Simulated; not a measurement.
**C3H4SSi: inputs that go wrong**

Aim: try 3 inputs for C3H4SSi as typed, read how each ends, and find what has to change.

Computed with an electronic-structure code, Gaussian basis. Level: the settings change from run to run.

**1. The molecule**

An earlier PBE0-D4 in a triple-zeta def2 set relaxation fixed the geometry.

9 atoms, charge 0, spin multiplicity 1.

Atoms are counted from 1 here; the program's logs count them from 0.

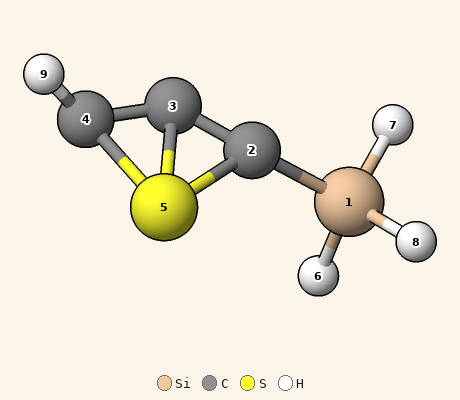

The geometry (silicon light orange, carbon grey, sulfur yellow, hydrogen white); atoms are numbered from 1 in the order of the file.

**2. Try 1**

The input, in.yaml:

```yaml
crystal:
  periodic: [false, false, false]
  atoms:
    - {symbol: Si, position_ang: [0.850990, -0.842728, -1.268008]}
    - {symbol: C, position_ang: [-0.097970, -0.288530, 0.201084]}
    - {symbol: C, position_ang: [-0.079236, 0.499370, 1.250657]}
    - {symbol: C, position_ang: [-0.843988, 1.475100, 1.737381]}
    - {symbol: S, position_ang: [-1.738537, 0.625808, 0.295017]}
    - {symbol: H, position_ang: [1.187038, 0.281658, -2.180116]}
    - {symbol: H, position_ang: [2.093355, -1.462454, -0.745122]}
    - {symbol: H, position_ang: [0.049308, -1.844719, -2.009328]}
    - {symbol: H, position_ang: [-1.332558, 1.510196, 2.701434]}
basis:
  gaussian: {orbitals: def2-SVPD}
hamiltonian: {xc: {name: HF}}
correlation: {method: mp2, frozen_orbitals: {Si: 0}}
accuracy: high
scf: {lower_state_search: light}
output: {forces: true}
```

Command:

```
$ dft run in.yaml --threads 2 --pin off --events-out ev --progress --plain --max-ram 4352MiB
```

The program printed:

```text
Functional definition: HF
  name "HF"
  cite "Fock, Z. Phys. 61, 126 (1930) doi:10.1007/BF01340294"
  parent pbe
  exchange = exact_x
  correlation = 0
Error: "frozen_orbitals" has no count for C
```

It took 0.05 s on 2 threads of Arm Neoverse V1, shared host.

What is wrong: The program refused the input. Frozen orbitals are typed for one element alone, and the program wants a count for each. To mend it, leave frozen_orbitals out, or give every element a count that its core really has.

**3. Try 2**

The input, in.yaml:

```yaml
crystal:
  periodic: [false, false, false]
  atoms:
    - {symbol: Si, position_ang: [0.982762, -0.711977, -1.197347]}
    - {symbol: C, position_ang: [-0.048974, -0.231237, 0.258875]}
    - {symbol: C, position_ang: [-0.108064, 0.470381, 0.990396]}
    - {symbol: C, position_ang: [-0.967239, 1.605269, 1.764271]}
    - {symbol: S, position_ang: [-1.501563, 0.549655, 0.423341]}
    - {symbol: H, position_ang: [1.186913, 0.282910, -2.162076]}
    - {symbol: H, position_ang: [2.162477, -1.428520, -0.690145]}
    - {symbol: H, position_ang: [0.055040, -1.735027, -1.864447]}
    - {symbol: H, position_ang: [-1.401191, 1.343992, 2.651239]}
basis:
  gaussian: {orbitals: def2-TZVPP}
hamiltonian: {xc: {name: HF}}
correlation: {active_space: {window: {electrons: 3, orbitals: 2}}}
output: {forces: true}
```

Same command.

The program printed:

```text
Functional definition: HF
  name "HF"
  cite "Fock, Z. Phys. 61, 126 (1930) doi:10.1007/BF01340294"
  parent pbe
  exchange = exact_x
  correlation = 0
1364 factors; integrals over basis functions are off by at most 1.3e-3 eV
mean field evaluation 1: about -21818.2095 eV, gradient 3.6e1 eV
mean field evaluation 2: about -21818.6883 eV, gradient 3.6e1 eV
mean field evaluation 4: about -21822.0456 eV, gradient 5.6e0 eV
mean field evaluation 8: about -21822.1533 eV, gradient 5.3e-1 eV
mean field evaluation 16: about -21822.1560 eV, gradient 1.9e-6 eV
mean field -21822.15599635 eV, -801.9494412773 hartree, gradient 1.9e-6 eV, S^2 0.000000; 0 other end points of the search recorded, 0 dependent functions left out
reference -21822.15599635 eV, -801.9494412773 hartree; 26, 26 occupied and 207, 207 virtual orbitals, 1364 factors
Error: 3 electrons in 2 orbitals form no window around the highest filled level of the reference
```

Wall time 6 s (2 threads of Arm Neoverse V1, shared host); peak memory 0.52 GiB.

What is wrong: The run stopped with an error. The active space doesn't fit the electrons. Its coordinates are also moved off the relaxed structure. Cure: choose a window whose electrons and orbitals fit the reference.

**4. Try 3**

The input, in.yaml:

```yaml
crystal:
  periodic: [true, true, true]
  atoms:
    - {symbol: Si, position_ang: [0.885018, -0.800755, -1.247973]}
    - {symbol: C, position_ang: [-0.070187, -0.278331, 0.266297]}
    - {symbol: C, position_ang: [-0.071171, 0.500718, 1.234866]}
    - {symbol: C, position_ang: [-0.880936, 1.480828, 1.706195]}
    - {symbol: S, position_ang: [-1.769572, 0.651935, 0.319289]}
    - {symbol: H, position_ang: [1.158908, 0.234504, -2.214692]}
    - {symbol: H, position_ang: [2.088064, -1.477850, -0.740384]}
    - {symbol: H, position_ang: [0.048714, -1.869915, -2.014682]}
    - {symbol: H, position_ang: [-1.315934, 1.506733, 2.692340]}
basis:
  gaussian: {orbitals: pcseg-2}
hamiltonian: {xc: {name: B2PLYP}}
```

The command is unchanged.

The program printed:

```text
Error: YAML parse error: error: line 2 column 3: crystal: missing field `lattice` (a structure is typed as `lattice` and `atoms`, a molecule's as `atoms` in Å alone, or read from a run's directory, `checkpoint`)
 --> <input>:2:3
  |
1 | crystal:
2 |   periodic: [true, true, true]
  |   ^ crystal: missing field `lattice` (a structure is typed as `lattice` and `atoms`, a molecule's as `atoms` in Å alone, or read from a run's directory, `checkpoint`)
3 |   atoms:
4 |     - {symbol: Si, position_ang: [0.885018, -0.800755, -1.247973]}
  |
```

It took 0.05 s on 2 threads of Arm Neoverse V1, shared host.

What is wrong: Refused before any calculation. The molecule is marked periodic without a cell. Its coordinates are also moved off the relaxed structure. To mend it, set periodic to false, or give a lattice.

**5. Summary**

| try | level | ended | cause | time |
| --- | --- | --- | --- | --- |
| 1 | MP2/def2-SVPD | refused | frozen orbitals are typed for one element alone, and the program wants a count for each | 0.05 s |
| 2 | HF/def2-TZVPP | stopped by an error | the active space doesn't fit the electrons | 6 s |
| 3 | B2PLYP/pcseg-2 | refused | the molecule is marked periodic without a cell | 0.05 s |

2 refused, 1 stopped by an error. A refusal costs next to no computing time.
